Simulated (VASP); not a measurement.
## Band edges against the vacuum: H-terminated Si(111)

Where do the bulk band edges lie against the vacuum outside H-terminated Si(111)?

Calculated with VASP 6.6.1; PBE; plane waves and PAW (Si), in the first sound run; inputs show where later runs differ.

The experiments to compare with:

“Enhanced near-infrared absorber: two-step fabricated structured black silicon and its device application” (2018, pmc:6179974) reports for Si, diamond cubic, by absorptance spectroscopy with Tauc analysis (unstructured n-type silicon wafer, reference for black silicon, 300 K): band gap (indirect optical gap from Tauc plot of Kubelka-Munk function) 1.12 eV [Extrapolated Tauc tangent of Kubelka-Munk function at room temperature; phonon-assisted …].

Most raw output is cut from this account.

## (1) The structure

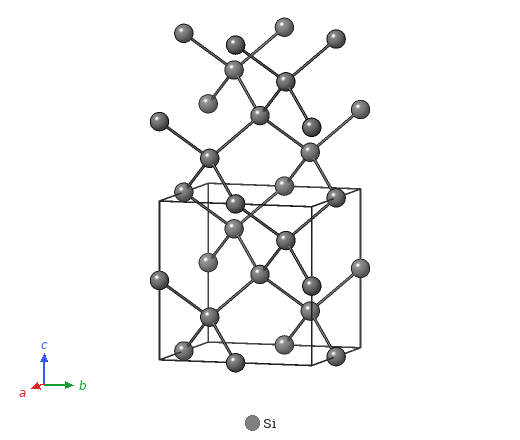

The starting structure, seen slightly off an axis (silicon grey). 1×1×2 cells are drawn. This picture shows the conventional cell, with its axes. Some periodic images of atoms are drawn too.

As a file:

```cif
data_structure
_symmetry_space_group_name_H-M 'Fd-3m:1'
_symmetry_Int_Tables_number 227
_cell_length_a 5.4300
_cell_length_b 5.4300
_cell_length_c 5.4300
_cell_angle_alpha 90.000
_cell_angle_beta 90.000
_cell_angle_gamma 90.000
_cell_volume 160.10
loop_
_atom_site_label
_atom_site_type_symbol
_atom_site_symmetry_multiplicity
_atom_site_Wyckoff_symbol
_atom_site_fract_x
_atom_site_fract_y
_atom_site_fract_z
_atom_site_occupancy
Si1 Si 8 b 0.00000 0.00000 0.50000 1
```

## (2) Relaxing the bulk crystal

First cell and atoms are relaxed at a raised cutoff, so that later runs start from this functional's own cell.

Input file INCAR:

```
SYSTEM = Si
PREC = Accurate
ENCUT = 350
EDIFF = 1E-06
NELM = 120
ISMEAR = 0
SIGMA = 0.03
LREAL = .FALSE.
ALGO = Normal
GGA = PE
NBANDS = 10
LORBIT = 11
LWAVE = .FALSE.
LCHARG = .FALSE.
KPAR = 4
IBRION = 2
NSW = 40
ISIF = 3
EDIFFG = -0.02
POTIM = 0.4
```

Input file POSCAR:

```
Si
1.0
    0.0000000000      2.7150000000      2.7150000000
    2.7150000000      0.0000000000      2.7150000000
    2.7150000000      2.7150000000      0.0000000000
Si
2
Direct
    0.0000000000      0.0000000000      0.0000000000
    0.2500000000      0.2500000000      0.2500000000
```

Input file KPOINTS:

```
Automatic mesh
0
Gamma
6 6 6
0 0 0
```

The projector-augmented-wave data sets are Si (PBE family, release 64).

On the command line:

```
mpirun -np 4 vasp_std
```

It took 2.4 s on 4 MPI ranks of Intel Xeon 6975P-C (Granite Rapids), shared host; peak memory 0.47 GiB.

The run keeps the 48 symmetry operations of its start, so it cannot find a distortion of lower symmetry.

Relaxation path:

```tsv
step	energy less that of the first step (eV)	largest force (eV/Å)	pressure (GPa)	volume (Å³)
1	0.0000	0.0000	2.01	40.03
2	-0.0046	0.0000	-0.67	41.20
3	-0.0053	0.0000	0.01	40.89
```

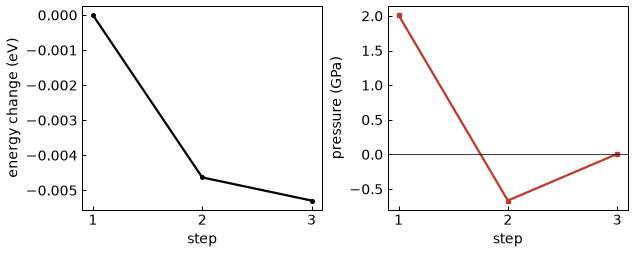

Energy and pressure along the relaxation.

```tsv
conventional cell, symmetrised	before	after	change
a (Å)	5.430	5.469	+0.7 %
b (Å)	5.430	5.469	+0.7 %
c (Å)	5.430	5.469	+0.7 %
volume (Å³/atom)	20.01	20.44	+2.2 %
```

The relaxed structure:

```xyz
2
Lattice="0.0000 2.7343 2.7343 2.7343 0.0000 2.7343 2.7343 2.7343 0.0000" Properties=species:S:1:pos:R:3 pbc="T T T"
Si    0.0000    0.0000    0.0000
Si    1.3672    1.3672    1.3672
```

This step gave:

* electronic cycles: 21
* electrons: 8
* free energy (TOTEN): -10.82 eV
* Fermi energy: 5.809 eV

The run ended after 3 ionic steps, 0.005 eV below its first step, once forces and stress met EDIFFG = -0.02.

## (3) Band edges of the bulk

A static bulk run at the slab's cutoff gives the band edges and the core potentials that tie them to the slab.

Input file INCAR:

```
SYSTEM = Si
PREC = Normal
ENCUT = 320
EDIFF = 1E-06
NELM = 120
ISMEAR = 0
SIGMA = 0.03
LREAL = .FALSE.
ALGO = Normal
GGA = PE
NBANDS = 10
LORBIT = 11
LWAVE = .FALSE.
LCHARG = .FALSE.
KPAR = 4
```

Input file POSCAR:

```
Si
1.0
    0.0000000000      2.7343443264      2.7343443264
    2.7343443264      0.0000000000      2.7343443264
    2.7343443264      2.7343443264      0.0000000000
Si
2
Direct
    0.0000000000      0.0000000000      0.0000000000
    0.2500000000      0.2500000000      0.2500000000
```

Input file KPOINTS:

```
Automatic mesh
0
Gamma
14 14 14
0 0 0
```

On the command line:

```
mpirun -np 4 vasp_std
```

It took 2.6 s on 4 MPI ranks; peak memory 0.46 GiB; 7 s of CPU time.

The gap is read on the k-mesh alone, so it is an upper bound where the band edges lie off the mesh.

Numbers from this step:

| Item | Value |
| --- | --- |
| electronic cycles | 11 |
| free energy (TOTEN) | -10.85 eV |
| Fermi energy | 5.748 eV |
| metallic | no |
| gap on the k-mesh | 0.6138 eV |
| least direct gap on the k-mesh | 2.559 eV |

## (4) Surface relaxation

This step: PBE; plane waves and PAW (Si, H) (VASP 6.6.1).

System of this step: H-terminated Si(111). The cell holds 8 atoms: 6 Si and 2 H. Its edges and angles: a = 3.867 Å, b = 3.867 Å, c = 26.044 Å, α = 90.0°, β = 90.0°, γ = 60.0°. It derives from Si. 6 layers of Si at this functional's lattice, H on top and H below. Vacuum lies along c.

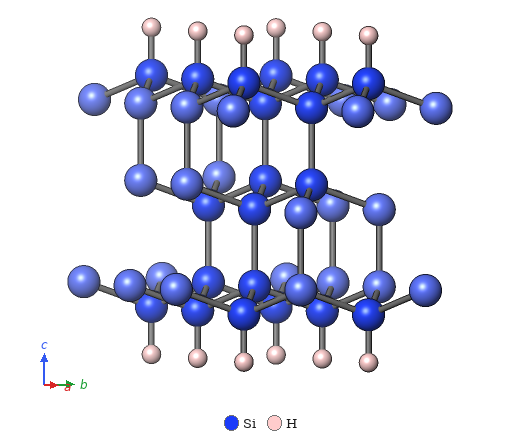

The cell of this step (silicon blue, hydrogen pink). 2×1×1 cells are drawn. Some periodic images of atoms are drawn too.

All atoms relax at the fixed cell.

Input file INCAR:

```
SYSTEM = Si3H
PREC = Normal
ENCUT = 320
EDIFF = 1E-05
NELM = 120
ISMEAR = 0
SIGMA = 0.03
LREAL = .FALSE.
ALGO = Fast
GGA = PE
NBANDS = 21
LORBIT = 11
LWAVE = .FALSE.
LCHARG = .FALSE.
KPAR = 4
IBRION = 2
NSW = 60
ISIF = 2
EDIFFG = -0.03
POTIM = 0.4
MAXMIX = 40
IDIPOL = 3
LDIPOL = .TRUE.
DIPOL = 0.5 0.5 0.5
```

Input file POSCAR:

```
Si3H
1.0
    3.8669468306      0.0000000000      0.0000000000
    1.9334734153      3.3488741904      0.0000000000
    0.0000000000      0.0000000000     26.0440349481
Si H
6 2
Direct
    0.0000000000      0.0000000000      0.3636149300
    0.3333333300      0.3333333300      0.3939227200
    0.3333333300      0.3333333300      0.4848461000
    0.6666666700      0.6666666700      0.5151539000
    0.6666666700      0.6666666700      0.6060772800
    0.0000000000      0.0000000000      0.6363850700
    0.0000000000      0.0000000000      0.3071720700
    0.0000000000      0.0000000000      0.6928279300
```

Input file KPOINTS:

```
Automatic mesh
0
Gamma
9 9 1
0 0 0
```

Potentials, in the order of the species: Si and H (PBE family, release 64).

On the command line:

```
mpirun -np 4 vasp_std
```

Wall time 17 s (4 MPI ranks); peak memory 0.81 GiB.

The run keeps the 12 symmetry operations of its start, so it cannot find a distortion of lower symmetry.

Step by step:

```tsv
step	energy less that of the first step (eV)	largest force (eV/Å)
1	0.0000	0.8036
2	-0.0203	0.3314
3	-0.0260	0.0378
4	-0.0260	0.0375
5	-0.0262	0.0290
```

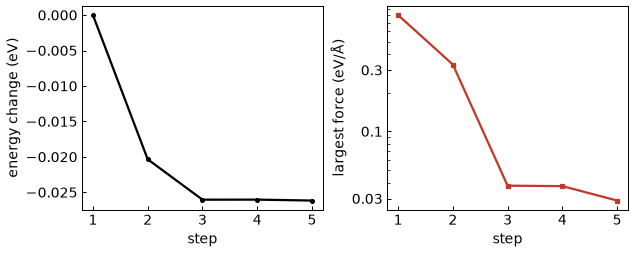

Energy and largest force along the relaxation.

The atoms that moved most (Å):

```tsv
atom	dx	dy	dz	length
Si6	0.000	0.000	-0.022	0.022
Si1	0.000	0.000	0.022	0.022
H8	0.000	0.000	0.015	0.015
H7	0.000	0.000	-0.015	0.015
```

The relaxed structure:

```
Si H
1.0
     3.86695    0.00000    0.00000
     1.93347    3.34887    0.00000
     0.00000    0.00000   26.04403
Si H
6 2
Direct
  0.00000 0.00000 0.36446
  0.33333 0.33333 0.39381
  0.33333 0.33333 0.48475
  0.66667 0.66667 0.51525
  0.66667 0.66667 0.60619
  0.00000 0.00000 0.63554
  0.00000 0.00000 0.30658
  0.00000 0.00000 0.69342
```

This step gave:

- electronic cycles: 38
- electrons: 26
- free energy (TOTEN): -39.11 eV
- Fermi energy: -0.843 eV
- dipole moment: 0, 0, 0 e·Å
- gap on the k-mesh: 1.155 eV
- least direct gap on the k-mesh: 1.769 eV

The run ended after 5 ionic steps, 0.026 eV below its first step, once the forces on the free atoms met EDIFFG = -0.03.

## (5) Vacuum level and density of states

A static run writes the electrostatic potential without exchange and correlation (LVHAR), which is flat in the vacuum and gives the level to count from. The dipole correction cancels the field that unlike faces would set up across the vacuum.

Input file INCAR:

```
SYSTEM = Si3H
PREC = Normal
ENCUT = 320
EDIFF = 1E-06
NELM = 120
ISMEAR = 0
SIGMA = 0.03
LREAL = .FALSE.
ALGO = Fast
GGA = PE
NBANDS = 21
LORBIT = 11
LWAVE = .FALSE.
LCHARG = .TRUE.
KPAR = 4
IDIPOL = 3
LDIPOL = .TRUE.
DIPOL = 0.5 0.5 0.5
LVHAR = .TRUE.
LVACPOTAV = .TRUE.
NEDOS = 1500
```

Input file POSCAR:

```
Si3H
1.0
    3.8669468306      0.0000000000      0.0000000000
    1.9334734153      3.3488741904      0.0000000000
    0.0000000000      0.0000000000     26.0440349481
Si H
6 2
Direct
    0.0000000000      0.0000000000      0.3644563621
    0.3333333300      0.3333333300      0.3938142840
    0.3333333300      0.3333333300      0.4847459216
    0.6666666700      0.6666666700      0.5152540784
    0.6666666700      0.6666666700      0.6061857160
    0.0000000000      0.0000000000      0.6355436379
    0.0000000000      0.0000000000      0.3065824226
    0.0000000000      0.0000000000      0.6934175774
```

KPOINTS is that of step 4.

Input file KPOINTS_OPT:

```
Line mode
14
Line-mode
Reciprocal
  0.00000000   0.00000000   0.00000000 GAMMA
  0.00000000  -0.50000000   0.00000000 M

  0.00000000  -0.50000000   0.00000000 M
  0.33333333  -0.33333333   0.00000000 K

  0.33333333  -0.33333333   0.00000000 K
  0.00000000   0.00000000   0.00000000 GAMMA
```

On the command line:

```
mpirun -np 4 vasp_std
```

The job ended after 20 s (4 MPI ranks; peak memory 0.9 GiB).

Numbers from this step:

```yaml
electronic_cycles: 22
fermi_energy: -0.8675 eV
least_gap_on_mesh_and_path: 1.153 eV
least_direct_gap_on_mesh_and_path: 1.769 eV
vacuum_levels: 3.831, 3.831 eV
ionisation_potentials_of_the_upper_and_lower_face: 4.825, 4.825 eV
electron_affinities_of_the_upper_and_lower_face: 3.672, 3.672 eV
```

Electronic bands along the path, in eV, zero at the valence-band top; v1 is the highest filled band, c1 the lowest empty one:

```tsv
point	v4	v3	v2	v1	c1	c2	c3	c4
Γ	-0.46	-0.46	0.00	0.00	1.77	2.12	2.58	3.12
M	-2.42	-1.88	-1.78	-1.26	1.15	1.77	1.82	2.15
K	-3.51	-2.91	-2.19	-2.19	2.50	2.64	2.64	4.57
Γ	-0.46	-0.46	0.00	0.00	1.77	2.12	2.58	3.12
```

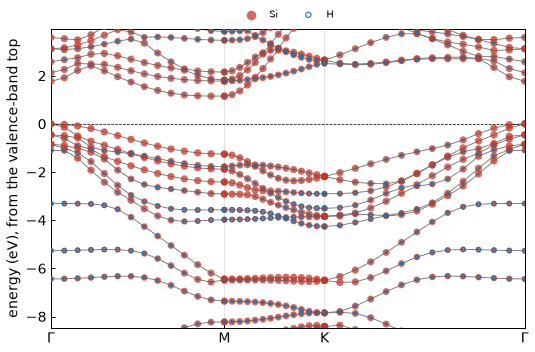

Electronic bands along the path; dots are coloured as in the legend, and their area grows with the weight.

Zero at the Fermi level. The planar average of the electrostatic potential by height:

```tsv
height (Å)	planar average of the electrostatic potential (eV)
0	4.70
2	4.70
4	4.70
6	4.69
8	2.77
10	-13.2
12	-1.68
14	-2.37
16	-13.0
18	2.72
20	4.69
22	4.70
24	4.70
```

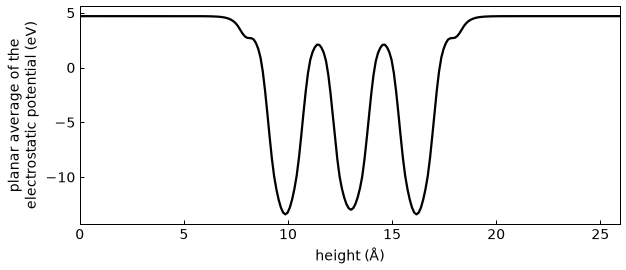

Planar average of the electrostatic potential, plotted against height.

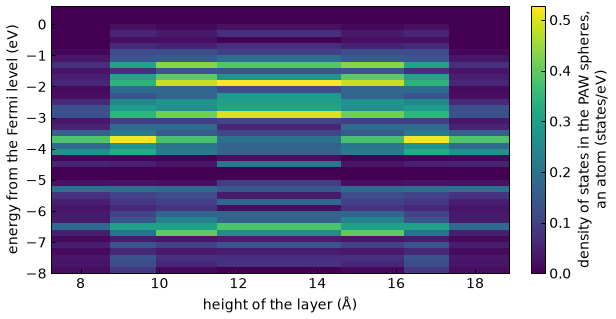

Density of states in the PAW spheres, an atom over height of the layer and energy from the Fermi level.

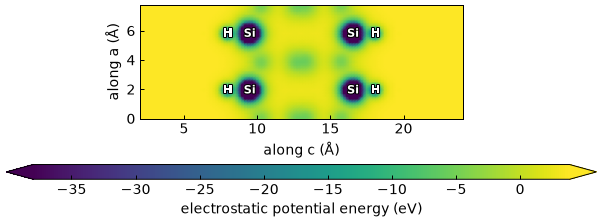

Electrostatic potential energy in the ca plane at fractional y = 0.000, with atoms of Si and H within 0.2 Å of it. With pseudopotentials it is smooth inside the atoms' cores, unlike the true potential. The map starts off the cell's origin, so that atoms lie inside it. The far vacuum is left out of the map.

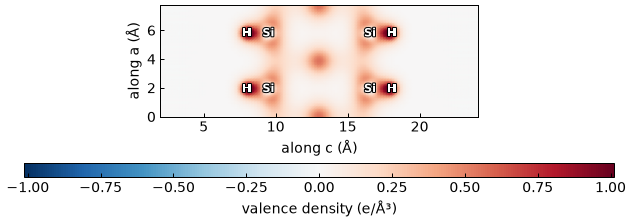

Valence density in the ca plane at fractional y = 0.000, with atoms of Si and H within 0.2 Å of it. It is the smooth field of the valence electrons, not physical close to the nuclei. The map starts off the cell's origin, so that atoms lie inside it. The far vacuum is left out of the map.

The map of layer states is cut here 0.5 eV above the Fermi level, so it leaves out the states above that.

The vacuum level lies 4.82 eV above the highest filled level at the upper face; both faces agree, as the slab has next to no dipole.

The program found no field-free point at its default tolerance, but its printed level agrees with the flat part of the planar average.

## (6) Lining up bulk and slab

This step: band edges against the vacuum, PBE; plane waves and PAW (VASP 6.6.1).

Derived from the runs above.

Numbers from this step:

| Property | Result |
| --- | --- |
| ionisation energy | 4.607 eV |
| offset spread | 0.07900 eV |
| bulk gap | 0.6138 eV |
| slab gap | 1.153 eV |
| electron affinity | 3.993 eV |

The averaged core potentials of the four middle atoms lie -6.393 eV from those of the bulk run. The bulk valence top (5.617 eV), moved by that offset, is taken from the upper vacuum level (3.831 eV).

## (7) Outcome

```
ionisation energy : 4.61 eV
electron affinity : 3.99 eV
```

What this shows: The bulk valence-band top lies 4.61 eV below the vacuum of H-terminated Si(111), and the conduction-band bottom 3.99 eV. The slab's least gap is 1.15 eV, against 0.61 eV in the bulk. Confinement widens it, surface states can narrow it, and the two gaps need not lie at the same wave vector; the faces' own affinities count to the slab's lowest empty state. The offsets of the four middle atoms spread by 0.08 eV; a shift common to all four would not show in it. The slab is too thin to have an interior: the atoms used for the line-up lie at or next to its faces. The bulk edges are read on a mesh, so a band minimum between its points makes the gap too large and the affinity too small. One thickness was run. Semilocal band edges put the valence top too high and the gap too small.

Calculation against experiment:

| quantity | measured | PBE |
| --- | --- | --- |
| band gap (gap on the k-mesh) (eV) | 1.12 | 0.61 (-0.51 eV) |

Measured values from pmc:6179974 (2018).

**Verdict.** The band gap is off by -0.51 eV. Local and semilocal functionals usually give gaps below the measured ones. The computed gap is read on a k-mesh, which can miss the band edges. An optical gap can lie under the band gap by the exciton's binding. Zero-point and thermal motion shift the measured gap.

[Lines on the potential files, build, host, timing and source positions are cut from VASP's logs without a mark.]

[Logs are printed without paths, hosts, clocks, repeated set-up lines and the standing remarks that a program may print on its own settings, such as how far it seeks lower states.]

[Hosts, paths, dates, database ids (printed as entryN), source tags and the programs' standing remarks are cut or masked in the printed files.]

[Runs that stopped without an error message from VASP are left out.]

[In band tables of VASP the shares of atoms and orbitals are scaled to a sum of 1 inside the atoms' spheres.]
